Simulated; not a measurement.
# AlSiH (triplet): inputs that go wrong at distance Si1–Al2 = 1.909 Å

3 inputs are run for AlSiH (triplet) as typed; the log has to tell whether the result can be used and what must change.

Computed with an electronic-structure code, Gaussian basis. Level: the settings change from run to run.

### Step 1. The geometry

The geometry derives from a PBE0/def2-TZVP stationary point (not a proven minimum). One bond is set to the value named and the two fragments are kept rigid.

3 atoms, charge 0, spin multiplicity 3.

Atoms are counted from 1 here; the program's logs count them from 0.

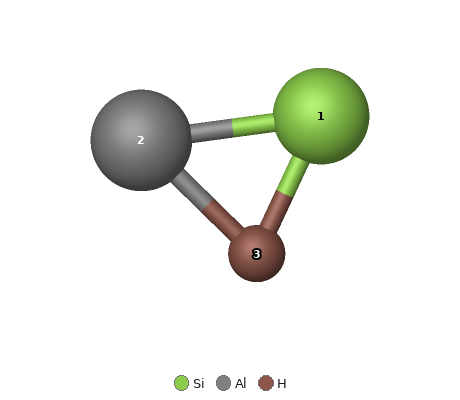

The geometry (silicon green, aluminium grey, hydrogen brown); atoms are numbered from 1 in the order of the file.

### Step 2. Try 1

Contents of in.yaml:

```yaml
crystal:
  periodic: [false, false, false]
  atoms:
    - {symbol: Si, position_ang: [0.000000, -0.033619, 0.933783]}
    - {symbol: Al, position_ang: [0.000000, -0.014318, -0.975120]}
    - {symbol: H, position_ang: [0.000000, 1.320065, 0.083802]}
basis:
  gaussian: {orbitals: 6-31G, point_charges: [{charge: 0.50, position_ang: [2.593, -0.605, 0.468]}]}
correlation: {method: fic_mrcisd_q, electrons: outside_noble_gas, active_space: {window: {electrons: 4, orbitals: 4}}}
scf: {lower_state_search: full}
magnetization: {spin_polarized: true, initial_magnetization: 2}
```

On the command line:

```console
> dft run in.yaml --threads 1 --pin off --events-out ev --progress --plain --max-ram 2393MiB
```

The log of the run:

```text
Error: invalid value for `correlation.active_space`: it starts from restricted Hartree–Fock orbitals; set hamiltonian.xc: hf without magnetization.spin_polarized
```

Run time: 0.03 s. Hardware: 1 thread of Intel Xeon Platinum 8259CL at 2.50GHz, shared host.

**Diagnosis.** The run was refused. An active space is asked on unrestricted orbitals. To mend it, drop spin_polarized: true.

### Step 3. Try 2

Contents of in.yaml:

```yaml
crystal:
  periodic: [false, false, false]
  atoms:
    - {symbol: Si, position_ang: [0.000000, -0.033619, 0.933783]}
    - {symbol: Al, position_ang: [0.000000, -0.014318, -0.975120]}
    - {symbol: H, position_ang: [0.000000, 1.320065, 0.083802]}
basis:
  gaussian: {orbitals: 6-31G}
magnetization: {spin_polarized: false, initial_magnetization: 2}
correlation: {method: fic_mrcisd_q, electrons: outside_noble_gas, active_space: {window: {electrons: 4, orbitals: 4}, places: [1, 2]}}
accuracy: high
scf: {lower_state_search: full}
```

The command is unchanged.

The log of the run:

```text
Error: invalid value for `correlation.active_space`: name one of window, places and ras
```

Run time: 0.03 s. Hardware: 1 thread of Intel Xeon Platinum 8259CL at 2.50GHz, shared host.

What is wrong: The run was refused. The active space is defined twice. Fix: keep one definition.

### Step 4. Try 3

Contents of in.yaml:

```yaml
crystal:
  periodic: [false, false, false]
  atoms:
    - {symbol: Si, position_ang: [0.000000, -0.033619, 0.933783]}
    - {symbol: Al, position_ang: [0.000000, -0.014318, -0.975120]}
    - {symbol: H, position_ang: [0.000000, 1.320065, 0.083802]}
basis:
  gaussian: {orbitals: 6-31G}
magnetization: {spin_polarized: true, initial_magnetization: 6}
correlation: {method: ccsd_t, electrons: outside_noble_gas}
scf: {lower_state_search: off}
```

Same command.

The log of the run (excerpt; [...] marks lines left out):

```text
Functional definition: HF
  name "HF"
  cite "Fock, Z. Phys. 61, 126 (1930) doi:10.1007/BF01340294"
  parent pbe
[...]
310 factors; integrals over basis functions are off by at most 2.1e-4 eV
[...]
mean field -14447.23357222 eV, -530.9260410925 hartree, gradient 2.2e-6 eV, S^2 12.002589; 0 other end points of the search recorded, 0 dependent functions left out
10 core orbitals not correlated: weight in the atoms' cores, before any rotation towards them, 1.000 or more for the frozen orbitals, at most 0.000 for the correlated occupied ones
reference -14447.23357222 eV, -530.9260410925 hartree; 7, 1 occupied and 11, 17 virtual orbitals, 310 factors
second order -0.72814877 eV of doubles, -0.00000000 eV of singles
cycle   1  -0.94224442 eV  change   -2.1e-1 eV  update   4.8e-2
[...]
cycle  10  -1.08033191 eV  change    3.2e-6 eV  update   5.5e-6
perturbative correction -0.01430236 eV, -0.0005256021 hartree
Total energy: -14448.32820649 eV, -530.9662681601 hartree
Checks for a lower state left out: stability, starts, cluster_reference, orbital_swaps, neighbouring_geometries, increment
```

It took 0.66 s on 1 thread of Intel Xeon Platinum 8259CL at 2.50GHz, shared host.

Diagnosis: The run converged, which proves nothing about the input. Far too many unpaired electrons are asked for. Its energy belongs to the state of multiplicity 7, not to the triplet that was meant. Cure: set initial_magnetization to that of the wanted state.

### Step 5. Summary

```csv
try,level,ended,cause,time
1,"MRCISD+Q(4,4)/6-31G",refused,an active space is asked on unrestricted orbitals,0.03 s
2,"MRCISD+Q(4,4)/6-31G",refused,the active space is defined twice,0.03 s
3,CCSD(T) on UHF/6-31G,converged,far too many unpaired electrons are asked for,0.66 s
```

2 refused, 1 converged. The input that converges on a wrong geometry or spin is the dangerous one: no error points at it, so geometry and ⟨S²⟩ have to be checked.
